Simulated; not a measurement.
# The antisite Mg_B in MgB2C2 (Pnnm) at charge 0

Aim: the structure, spin and electronic states of Mg_B in MgB2C2 (Pnnm) with charge 0. The model is a cell of 80 host atoms with 1 B taken out and 1 Mg put in.

Calculated with an electronic-structure code; plane-wave PAW DFT, PBEsol, r2SCAN and LDA; relaxation and single points of a defect supercell.

## 1. Set-up

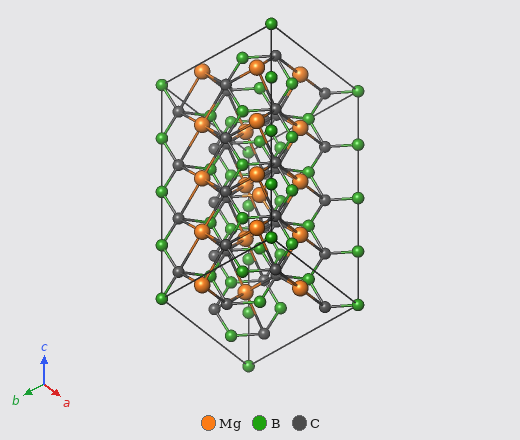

The cell as given, from a free direction (magnesium orange, boron green, carbon dark grey). Bonds to atoms that aren't drawn are left out. Some periodic images of atoms are drawn too.

The cell holds 80 atoms: 17 Mg, 31 B and 32 C. Its edges and angles: a = 8.529 Å, b = 8.529 Å, c = 11.064 Å, α = 90.0°, β = 90.0°, γ = 65.6°. It derives from MgB2C2 (space group Pnnm). Nearest the centre at fractional (0.423, 0.807, 0.500): Mg49 at 0.00 Å, C59 at 1.57 Å, C54 at 1.59 Å, C34 at 1.59 Å, Mg44 at 2.42 Å, Mg22 at 2.44 Å, Mg42 at 2.44 Å, B28 at 2.71 Å.

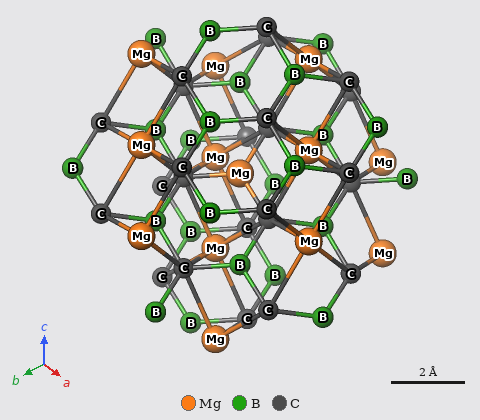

The atoms within 5 Å of the centre.

As a file:

```xyz
80
Lattice="4.6170 7.1710 0.0000 -4.6170 7.1710 0.0000 0.0000 0.0000 11.0636" Properties=species:S:1:pos:R:3 pbc="T T T"
Mg   -2.3085    3.5855    1.3829
Mg    2.3085    3.5855    1.3829
Mg    0.0000    0.0000    0.0000
Mg    0.0000    7.1710    0.0000
B    -0.5350    5.2320    1.3829
B    -0.5350   12.4030    1.3829
B     0.5350    1.9390    1.3829
B     0.5350    9.1100    1.3829
B    -1.7735    8.8175    0.0000
B     2.8435    8.8175    0.0000
B    -2.8435    5.5245    0.0000
B     1.7735    5.5245    0.0000
C    -0.9958    1.5835    1.3829
C    -0.9958    8.7545    1.3829
C     0.9958    5.5875    1.3829
C     0.9958   12.7585    1.3829
C    -1.3128    5.1690    0.0000
C     3.3043    5.1690    0.0000
C    -3.3043    9.1730    0.0000
C     1.3128    9.1730    0.0000
Mg   -2.3085    3.5855    4.1488
Mg    2.3085    3.5855    4.1488
Mg    0.0000    0.0000    2.7659
Mg    0.0000    7.1710    2.7659
B    -0.5350    5.2320    4.1488
B    -0.5350   12.4030    4.1488
B     0.5350    1.9390    4.1488
B     0.5350    9.1100    4.1488
B    -1.7735    8.8175    2.7659
B     2.8435    8.8175    2.7659
B    -2.8435    5.5245    2.7659
B     1.7735    5.5245    2.7659
C    -0.9958    1.5835    4.1488
C    -0.9958    8.7545    4.1488
C     0.9958    5.5875    4.1488
C     0.9958   12.7585    4.1488
C    -1.3128    5.1690    2.7659
C     3.3043    5.1690    2.7659
C    -3.3043    9.1730    2.7659
C     1.3128    9.1730    2.7659
Mg   -2.3085    3.5855    6.9147
Mg    2.3085    3.5855    6.9147
Mg    0.0000    0.0000    5.5318
Mg    0.0000    7.1710    5.5318
B    -0.5350    5.2320    6.9147
B    -0.5350   12.4030    6.9147
B     0.5350    1.9390    6.9147
B     0.5350    9.1100    6.9147
Mg   -1.7735    8.8175    5.5318
B     2.8435    8.8175    5.5318
B    -2.8435    5.5245    5.5318
B     1.7735    5.5245    5.5318
C    -0.9958    1.5835    6.9147
C    -0.9958    8.7545    6.9147
C     0.9958    5.5875    6.9147
C     0.9958   12.7585    6.9147
C    -1.3128    5.1690    5.5318
C     3.3043    5.1690    5.5318
C    -3.3043    9.1730    5.5318
C     1.3128    9.1730    5.5318
Mg   -2.3085    3.5855    9.6806
Mg    2.3085    3.5855    9.6806
Mg    0.0000    0.0000    8.2977
Mg    0.0000    7.1710    8.2977
B    -0.5350    5.2320    9.6806
B    -0.5350   12.4030    9.6806
B     0.5350    1.9390    9.6806
B     0.5350    9.1100    9.6806
B    -1.7735    8.8175    8.2977
B     2.8435    8.8175    8.2977
B    -2.8435    5.5245    8.2977
B     1.7735    5.5245    8.2977
C    -0.9958    1.5835    9.6806
C    -0.9958    8.7545    9.6806
C     0.9958    5.5875    9.6806
C     0.9958   12.7585    9.6806
C    -1.3128    5.1690    8.2977
C     3.3043    5.1690    8.2977
C    -3.3043    9.1730    8.2977
C     1.3128    9.1730    8.2977
```

Known beforehand: the electronic dielectric constant, (10.49, 6.47, 9.37), and the static one, (15.98, 10.31, 13.23), computed on the host (DFPT, PBEsol).

The cell's shortest repeat is 8.5 Å.

The total moment is held at 1 μB.

## 2. Geometry, PBEsol

The atoms start from small random displacements, which break the site symmetry. Forces are taken at the zone centre alone. The electron count is odd, so at least one spin is unpaired; this run locks the moment at 1 μB.

q0_M1.relax/input.yaml

```yaml
crystal:
  lattice:
    - [4.61704896, 7.1710112, 0.0]
    - [-4.61704896, 7.1710112, 0.0]
    - [0.0, 0.0, 2.76589616]
  atoms:
    - { symbol: Mg, position: [0.0, 0.5, 0.5] }
    - { symbol: Mg, position: [0.5, 0.0, 0.5] }
    - { symbol: Mg, position: [0.0, 0.0, 0.0] }
    - { symbol: Mg, position: [0.5, 0.5, 0.0] }
    - { symbol: B, position: [0.30686491, 0.42274145, 0.5] }
    - { symbol: B, position: [0.80686491, 0.92274145, 0.5] }
    - { symbol: B, position: [0.19313509, 0.07725855, 0.5] }
    - { symbol: B, position: [0.69313509, 0.57725855, 0.5] }
    - { symbol: B, position: [0.42274145, 0.80686491, 0.0] }
    - { symbol: B, position: [0.92274145, 0.30686491, 0.0] }
    - { symbol: B, position: [0.07725855, 0.69313509, 0.0] }
    - { symbol: B, position: [0.57725855, 0.19313509, 0.0] }
    - { symbol: C, position: [0.00257364, 0.21824658, 0.5] }
    - { symbol: C, position: [0.50257364, 0.71824658, 0.5] }
    - { symbol: C, position: [0.49742636, 0.28175342, 0.5] }
    - { symbol: C, position: [0.99742636, 0.78175342, 0.5] }
    - { symbol: C, position: [0.21824658, 0.50257364, 0.0] }
    - { symbol: C, position: [0.71824658, 0.00257364, 0.0] }
    - { symbol: C, position: [0.28175342, 0.99742636, 0.0] }
    - { symbol: C, position: [0.78175342, 0.49742636, 0.0] }
  supercell: [1, 1, 4]
  defects: [{ substitution: { at: 48, symbol: Mg } }]
basis:
  ecutwfc: 420
  xc_grid: 2
hamiltonian:
  xc: pbesol
kpoints:
  mp_grid: { grid: [1, 1, 1] }
magnetization:
  spin_polarized: true
  initial_magnetization: 1
  spin_locking: { lock_magnetization: hard }
scf:
  occupations: { method: fixed }
  max_iter: 100
output:
  forces: true
  charged_corrections:
    epsilon: [10.49, 6.47, 9.37]
    static_epsilon: [15.98, 10.31, 13.23]
relax:
  f_tol: 0.02
  max_steps: 80
  random_displacement: { seed: 1511 }
checkpoint:
  write: "../q0_M1.relax.run"
  compress: false
  write_wavefunctions: true
  write_every: 100000
```

On the command line:

```console
dft run input.yaml --threads 4 --pin off --max-ram 6594MiB --backend cpu --events-out ev --progress --plain --runs-dir out
```

Numbers of over 12 decimals in the logs are rounded to 6 here.

Log:

```text
[... repeated set-up lines and file paths are left out, and long positions are rounded to six places ...]
Engine: dft, aarch64-unknown-linux-gnu
Pseudopotentials: kind: paw
Pseudopotential: Mg, paw, valence charge 10, recommended cutoff 420 eV (normal), Mg.paw
Pseudopotential: B, paw, valence charge 3, recommended cutoff 420 eV (normal), B.paw
Pseudopotential: C, paw, valence charge 4, recommended cutoff 420 eV (normal), C.paw
Functional definition: PBEsol
  exchange = pbesol_x
  correlation = pbesol_c
Crystal: 80 atoms, lattice volume = 732.606 Å³
Basis set: ecut = 420 eV, 14317 PW (Γ), exchange–correlation on 120×120×150 points (8 copies of the dense FFT grid, shifted against one another)
Bands: 276, of which v1, the nominal top of the filled ones, is band 196 counted from 1 (195 counted from 0)
Symmetry: 1 space group operations
k-points: 1
Non-local potential: Mg, projectors of the file, l = 0: 3, l = 1: 2, l = 2: 1
Non-local potential: B, projectors of the file, l = 0: 2, l = 1: 2, l = 2: 1
Non-local potential: C, projectors of the file, l = 0: 2, l = 1: 2, l = 2: 1
PAW form: soft (Blöchl's): semilocal exchange-correlation on the pseudo side does not see the compensation charge
PAW frozen core: Mg, regenerated for the run's functional, and the local potential with it (the file was generated under x = pbe(κ = 0.804, μ = 0.219515), c = pbe(β = 0.066725))
PAW frozen core: B, regenerated for the run's functional, and the local potential with it (the file was generated under x = pbe(κ = 0.804, μ = 0.219515), c = pbe(β = 0.066725))
PAW frozen core: C, regenerated for the run's functional, and the local potential with it (the file was generated under x = pbe(κ = 0.804, μ = 0.219515), c = pbe(β = 0.066725))
PAW one-centre angular grid: Mg, 110 points (default); XC on 64 Gauss nodes
PAW one-centre angular grid: B, 110 points (default); XC on 64 Gauss nodes
PAW one-centre angular grid: C, 110 points (default); XC on 64 Gauss nodes
Initial density: superposition of atomic densities (chi_scale 0.1, normalization cell, long waves kept (reshape's long-wave potential 0.27 eV rms))
Starting moments: Σ|m| = 1 μB on 80 of 80 sites
Initial wavefunctions: pseudopotential atomic-orbital guess
Functional: x = pbesol(κ = 0.804, μ = 0.123457), c = pbesol(β = 0.046)
SCF iter   1: F=—  HF=-45167.870532 eV  |F-HF|=—  |Δ(HF+E_count)|=         —  Δρ=5.86e-2 (↑5.85e-2 ↓5.86e-2)  dr2=1.34e2  dr2_m=3.14e-2  M=1.000 μB ∫|m|=1.007 μB  β_m=0.30  ethr=3.10e-3  ⟨swp⟩=5.0  Hψ=1658  notcnv=0  defer=150
preconditioner: auto → Resta (q_TF=auto, 2.457 Å⁻¹)  ε∞=3.8  [insulator: Δε(μ)=0.037 eV  Ē_g=13.163 eV  n_scr=194 (ndim 8)  ℏωp=21.9 eV  f_vac=0.000  ε∞_Penn≈3.8]
spin=Collinear: Resta preconditioning applied to the charge; magnetization (m = ρ↑ − ρ↓) channel mixes plain (no charge-response kernel on spin).
SCF iter   2: F=—  HF=-45142.073491 eV  |F-HF|=—  |Δ(HF+E_count)|=    2.58e1  Δρ=3.66e-2 (↑3.66e-2 ↓3.58e-2)  dr2=4.99e1  dr2_m=2.11e-2  M=1.000 μB ∫|m|=1.025 μB  β_m=0.52  ethr=3.10e-3  ⟨swp⟩=2.0  Hψ=832  notcnv=0  defer=150
SCF iter   3: F=—  HF=-45126.130756 eV  |F-HF|=—  |Δ(HF+E_count)|=    1.59e1  Δρ=1.22e-2 (↑8.53e-3 ↓1.22e-2)  dr2=4.06e0  dr2_m=1.05e-1  M=1.000 μB ∫|m|=1.118 μB  β_m=0.66  ethr=3.10e-3  ⟨swp⟩=3.0  Hψ=802  notcnv=0  defer=152
SCF iter   4: F=—  HF=-45125.675877 eV  |F-HF|=—  |Δ(HF+E_count)|=   4.55e-1  Δρ=9.11e-3 (↑5.00e-3 ↓9.11e-3)  dr2=3.11e0  dr2_m=4.85e-2  M=1.000 μB ∫|m|=1.103 μB  β_m=0.56  ethr=1.04e-3  ⟨swp⟩=2.0  Hψ=828  notcnv=0  defer=153
SCF iter   5: F=—  HF=-45125.190642 eV  |F-HF|=—  |Δ(HF+E_count)|=   4.85e-1  Δρ=2.94e-3 (↑1.64e-3 ↓2.94e-3)  dr2=1.98e-1  dr2_m=9.61e-3  M=1.000 μB ∫|m|=1.121 μB  β_m=0.70  ethr=7.94e-4  ⟨swp⟩=2.0  Hψ=607  notcnv=0  defer=156
SCF iter   6: F=—  HF=-45125.188337 eV  |F-HF|=—  |Δ(HF+E_count)|=   2.31e-3  Δρ=1.94e-3 (↑1.15e-3 ↓1.94e-3)  dr2=1.14e-1  dr2_m=3.60e-3  M=1.000 μB ∫|m|=1.134 μB  β_m=0.64  ethr=5.05e-5  ⟨swp⟩=2.5  Hψ=834  notcnv=0  defer=157
SCF iter   7: F=—  HF=-45125.180822 eV  |F-HF|=—  |Δ(HF+E_count)|=   7.51e-3  Δρ=5.38e-4 (↑3.96e-4 ↓5.38e-4)  dr2=1.07e-2  dr2_m=3.38e-4  M=1.000 μB ∫|m|=1.138 μB  β_m=0.63  ethr=2.92e-5  ⟨swp⟩=3.0  Hψ=606  notcnv=0  defer=157
SCF iter   8: F=—  HF=-45125.181143 eV  |F-HF|=—  |Δ(HF+E_count)|=   3.21e-4  Δρ=1.79e-4 (↑1.58e-4 ↓1.79e-4)  dr2=1.13e-3  dr2_m=1.79e-5  M=1.000 μB ∫|m|=1.141 μB  β_m=0.71  ethr=2.73e-6  ⟨swp⟩=2.0  Hψ=589  notcnv=0  defer=157
SCF iter   9: F=—  HF=-45125.181749 eV  |F-HF|=—  |Δ(HF+E_count)|=   6.06e-4  Δρ=9.61e-5 (↑6.31e-5 ↓9.61e-5)  dr2=2.01e-4  dr2_m=1.19e-5  M=1.000 μB ∫|m|=1.142 μB  β_m=0.79  ethr=2.89e-7  ⟨swp⟩=2.0  Hψ=745  notcnv=0  defer=152
SCF iter  10: F=—  HF=-45125.181819 eV  |F-HF|=—  |Δ(HF+E_count)|=   6.98e-5  Δρ=2.44e-5 (↑2.08e-5 ↓2.44e-5)  dr2=2.13e-5  dr2_m=3.08e-7  M=1.000 μB ∫|m|=1.142 μB  β_m=0.74  ethr=5.13e-8  ⟨swp⟩=2.0  Hψ=639  notcnv=0  defer=155
SCF iter  11: F=—  HF=-45125.181822 eV  |F-HF|=—  |Δ(HF+E_count)|=   2.41e-6  Δρ=9.86e-6 (↑6.34e-6 ↓9.86e-6)  dr2=2.64e-6  dr2_m=1.35e-7  M=1.000 μB ∫|m|=1.142 μB  β_m=0.77  ethr=2.56e-9  ⟨swp⟩=3.5  Hψ=1209  notcnv=0
SCF iter  12: F=-45125.181822 eV  HF=-45125.181822 eV  |F-HF|=2.41e-8  |Δ(HF+E_count)|=   3.70e-7  Δρ=2.75e-6 (↑2.27e-6 ↓2.75e-6)  dr2=1.81e-7  dr2_m=1.54e-8  M=1.000 μB ∫|m|=1.142 μB  ethr=6.76e-10  ⟨swp⟩=3.0  Hψ=974  notcnv=0
SCF 1 converged in 12 iterations: F = -45125.181822 eV  dr2 = 1.81e-7
  greatest PAW one-centre occupation: 1.007 electrons in one spin orbital (limit 2), on the Mg atom at site 48 (counted from 0), in its partial waves of l = 1
relax step   1: F+E_penalty+E_count = -45125.18182196 eV  Δ(F+E_penalty+E_count) = +0.000e0 eV  max|allowed force component| = 1.884e1 eV/Å  Δτ_max = 0.0000 Å  (12 SCF iters, dr2 threshold 1.00e-5 eV, accepted)
[... the SCF cycles and remarks between the steps are left out from here to the last step ...]
relax step   2: F+E_penalty+E_count = -45134.86025716 eV  Δ(F+E_penalty+E_count) = -9.678e0 eV  max|allowed force component| = 9.145e0 eV/Å  Δτ_max = 0.1918 Å  (7 SCF iters, dr2 threshold 1.00e-4 eV, accepted)
relax step   3: F+E_penalty+E_count = -45138.65213650 eV  Δ(F+E_penalty+E_count) = -3.792e0 eV  max|allowed force component| = 3.083e0 eV/Å  Δτ_max = 0.1974 Å  (7 SCF iters, dr2 threshold 1.00e-4 eV, accepted)
relax step   4: F+E_penalty+E_count = -45139.52678439 eV  Δ(F+E_penalty+E_count) = -8.746e-1 eV  max|allowed force component| = 1.810e0 eV/Å  Δτ_max = 0.1949 Å  (6 SCF iters, dr2 threshold 1.00e-4 eV, accepted)
relax step   5: F+E_penalty+E_count = -45139.98363708 eV  Δ(F+E_penalty+E_count) = -4.569e-1 eV  max|allowed force component| = 1.511e0 eV/Å  Δτ_max = 0.2000 Å  (5 SCF iters, dr2 threshold 1.00e-4 eV, accepted)
relax step   6: F+E_penalty+E_count = -45140.41751320 eV  Δ(F+E_penalty+E_count) = -4.339e-1 eV  max|allowed force component| = 6.883e-1 eV/Å  Δτ_max = 0.1949 Å  (6 SCF iters, dr2 threshold 1.00e-4 eV, accepted)
relax step   7: F+E_penalty+E_count = -45140.68211315 eV  Δ(F+E_penalty+E_count) = -2.646e-1 eV  max|allowed force component| = 2.738e-1 eV/Å  Δτ_max = 0.2000 Å  (6 SCF iters, dr2 threshold 9.83e-5 eV, accepted)
relax step   8: F+E_penalty+E_count = -45140.73263024 eV  Δ(F+E_penalty+E_count) = -5.052e-2 eV  max|allowed force component| = 7.469e-2 eV/Å  Δτ_max = 0.0908 Å  (6 SCF iters, dr2 threshold 1.19e-5 eV, accepted)
relax step   9: F+E_penalty+E_count = -45140.73458426 eV  Δ(F+E_penalty+E_count) = -1.954e-3 eV  max|allowed force component| = 2.638e-2 eV/Å  Δτ_max = 0.0137 Å  (6 SCF iters, dr2 threshold 4.15e-7 eV, accepted)
SCF iter   1: F=—  HF=-45140.734790 eV  |F-HF|=—  |Δ(HF+E_count)|=         —  Δρ=1.38e-4 (↑1.38e-4 ↓1.35e-4)  dr2=5.27e-4  dr2_m=1.48e-6  M=1.000 μB ∫|m|=1.136 μB  β_m=0.30  ethr=1.41e-6  ⟨swp⟩=4.0  Hψ=938  notcnv=0  defer=156
SCF iter   2: F=—  HF=-45140.734678 eV  |F-HF|=—  |Δ(HF+E_count)|=   1.12e-4  Δρ=9.47e-5 (↑9.47e-5 ↓9.25e-5)  dr2=2.30e-4  dr2_m=7.46e-7  M=1.000 μB ∫|m|=1.136 μB  β_m=0.59  ethr=1.35e-7  ⟨swp⟩=1.0  Hψ=568  notcnv=0  defer=152
SCF iter   3: F=—  HF=-45140.734610 eV  |F-HF|=—  |Δ(HF+E_count)|=   6.80e-5  Δρ=1.21e-5 (↑1.14e-5 ↓1.21e-5)  dr2=3.37e-6  dr2_m=3.19e-8  M=1.000 μB ∫|m|=1.136 μB  β_m=0.62  ethr=5.88e-8  ⟨swp⟩=2.0  Hψ=653  notcnv=0  defer=152
SCF iter   4: F=—  HF=-45140.734838 eV  |F-HF|=—  |Δ(HF+E_count)|=   2.28e-4  Δρ=4.76e-6 (↑4.65e-6 ↓4.76e-6)  dr2=5.08e-7  dr2_m=3.38e-9  M=1.000 μB ∫|m|=1.136 μB  β_m=0.72  ethr=8.62e-10  ⟨swp⟩=2.0  Hψ=655  notcnv=0  defer=152
SCF iter   5: F=—  HF=-45140.734838 eV  |F-HF|=—  |Δ(HF+E_count)|=   1.18e-9  Δρ=1.82e-6 (↑1.29e-6 ↓1.82e-6)  dr2=1.18e-7  dr2_m=1.48e-9  M=1.000 μB ∫|m|=1.136 μB  β_m=0.71  ethr=2.56e-11  ⟨swp⟩=4.0  Hψ=1364  notcnv=0
SCF iter   6: F=-45140.734838 eV  HF=-45140.734838 eV  |F-HF|=3.86e-9  |Δ(HF+E_count)|=   1.02e-8  Δρ=5.18e-7 (↑4.69e-7 ↓5.18e-7)  dr2=9.64e-9  dr2_m=5.56e-11  M=1.000 μB ∫|m|=1.136 μB  ethr=2.56e-11  ⟨swp⟩=3.5  Hψ=1180  notcnv=0
SCF 10 converged in 6 iterations: F = -45140.734838 eV  dr2 = 9.64e-9
relax step  10: F+E_penalty+E_count = -45140.73483752 eV  Δ(F+E_penalty+E_count) = -2.533e-4 eV  max|allowed force component| = 7.595e-3 eV/Å  Δτ_max = 0.0027 Å  (6 SCF iters, accepted)
NSCF: frozen V_eff on 1 k-points
the band table was solved once a step of the walk had ended and its energy, with any forces and stress, was formed, with the checks that follow a solve (2569 applications of the Hamiltonian). They found nothing against the state; [...]
SCF converged after 6 iterations
Stability checked in part: among states of this total moment the steps that led to this state did not find it unstable. No probe was made; neither looks for a lower state of another moment (fixed_total_moment; see scf.lower_state_search)
Magnetization: 1.0000 μB (196.0000 up, 195.0000 down)
Absolute magnetization: 1.1384 μB (∫|ρ↑−ρ↓|, with the PAW one-centre terms)
Spin contamination: 0.0035 ħ² per cell (⟨S²⟩ above its minimum at these occupations)
Per-site moments (μB) at R_I (Å): [(0.00103117, 0.939309), (-9.90146613487862e-6, 0.947170), (0.000113267, 0.951544), [... 77 left out ...]
Free energy (F): -45140.734838 eV
Harris-Foulkes:  -45140.734838 eV  (|F-HF|=3.86e-9)
Internal energy: -45140.734838 eV  (E = F + TS)
E sigma→0 (E₀):  -45140.734838 eV
Fermi energy:    8.515731 (↑ 8.515731, ↓ 8.366627) eV
--- Per-component energies (eV) ---
  E_band       = -5126.914377
  E_kinetic    = 5726.057121
  E_local      = -31377.742556  (includes V_loc(G=0)·N_el)
  E_nonlocal   = 2855.632623
  E_hartree    = 11074.484123
  E_xc         = -3035.783234
  E_vxc        = -3752.039846  (∫ρ·V_xc dr)
  E_paw        = -10157.292069  (= ΣΔE_a)
  E_vpaw       = -727.791249  (= ΣTr[D̂ρ^β])
  E_aug_tail   = 0.000134  (compensation charges beyond the density's cutoff)
  E_ewald      = -20228.222893
  E_core_change = 2.131914  (= ΣΔE_core)
  E_smearing   = -0.000000  (= −TS)
  E_closure    = -0.000000  (closes the sum)
  Σ components = -45140.734838   (vs F -45140.734838, Δ=0.00e0)
--- Forces (eV/Å), atoms counted from 1 ---
  atom   1  Mg     0.00126637     0.00158802    -0.00010634
  atom   2  Mg     0.00206064     0.00229349    -0.00084703
  [... 19 atoms left out ...]
  atom  22  Mg     0.00428680     0.00263520    -0.00151069
  [... 5 atoms left out ...]
  atom  28  B     -0.00453229    -0.00043153    -0.00138250
  [... 5 atoms left out ...]
  atom  34  C      0.00034351     0.00500631    -0.00024401
  [... 7 atoms left out ...]
  atom  42  Mg     0.00250084     0.00255530     0.00050157
  [... 1 atom left out ...]
  atom  44  Mg     0.00128601    -0.00022611    -0.00087819
  [... 2 atoms left out ...]
  atom  47  B     -0.00326674     0.00172571     0.00110030
  atom  48  B     -0.00291377     0.00004733    -0.00126953
  atom  49  Mg    -0.00039582    -0.00125700    -0.00045401
  [... 4 atoms left out ...]
  atom  54  C      0.00075672     0.00452962     0.00078063
  [... 4 atoms left out ...]
  atom  59  C      0.00111174     0.00044341     0.00075052
  [... 21 atoms left out ...]
  max |Σ_I F_I| component: 5.69e-5 eV/Å
--- Band table (eV) ---
  k-point 0 ↑: bands = ["-66.7412", "-66.7052", "-66.7019", "-66.6138", [... 268 left out ...] "17.3962", "17.5158", "17.6208", "17.7264"]
  k-point 0 ↓: bands = ["-66.7412", "-66.7054", "-66.7021", "-66.6137", [... 268 left out ...] "17.4175", "17.5311", "17.6333", "17.7384"]
--- Relaxed structure (10 steps of the walk, 10 accepted, 0 SCFs on fresh bases) ---
  F+E_penalty+E_count = -45140.73483752 eV   max|allowed force component| = 7.595e-3 eV/Å
  atoms:
    - { symbol: Mg, position: [0.004046, 0.501361, 0.124051] }
    - { symbol: Mg, position: [0.499206, -0.002431, 0.125571] }
    [... 19 atoms left out ...]
    - { symbol: Mg, position: [0.502956, -0.023653, 0.379142] }
    [... 5 atoms left out ...]
    - { symbol: B, position: [0.694872, 0.587209, 0.372266] }
    [... 5 atoms left out ...]
    - { symbol: C, position: [0.503202, 0.700295, 0.363758] }
    [... 7 atoms left out ...]
    - { symbol: Mg, position: [0.503013, -0.023754, 0.620065] }
    [... 1 atom left out ...]
    - { symbol: Mg, position: [0.541298, 0.470808, 0.499617] }
    [... 2 atoms left out ...]
    - { symbol: B, position: [0.189779, 0.093844, 0.622937] }
    - { symbol: B, position: [0.694867, 0.587209, 0.626973] }
    - { symbol: Mg, position: [0.305551, 0.792976, 0.499616] }
    [... 4 atoms left out ...]
    - { symbol: C, position: [0.503195, 0.700287, 0.635459] }
    [... 4 atoms left out ...]
    - { symbol: C, position: [0.282718, 1.050630, 0.499608] }
    [... 21 atoms left out ...]
```

Wall time 69 s (4 threads of Arm Neoverse V2, shared host); peak memory 1.4 GiB; 4.4 min of CPU time.

[end of part 1 of 3]

[Logs are printed without paths, hosts, clocks, repeated set-up lines and the standing remarks that a program may print on its own settings, such as how far it seeks lower states.]

[Hosts, paths, dates, database ids (printed as entryN), source tags and the programs' standing remarks are cut or masked in the printed files.]

[A defect's name tells the site on which it was built; relaxed atoms can leave that site.]

[For some hosts the program warned that the k-mesh of the response run may be too coarse for force constants and the static dielectric constant; such warnings are not shown here.]
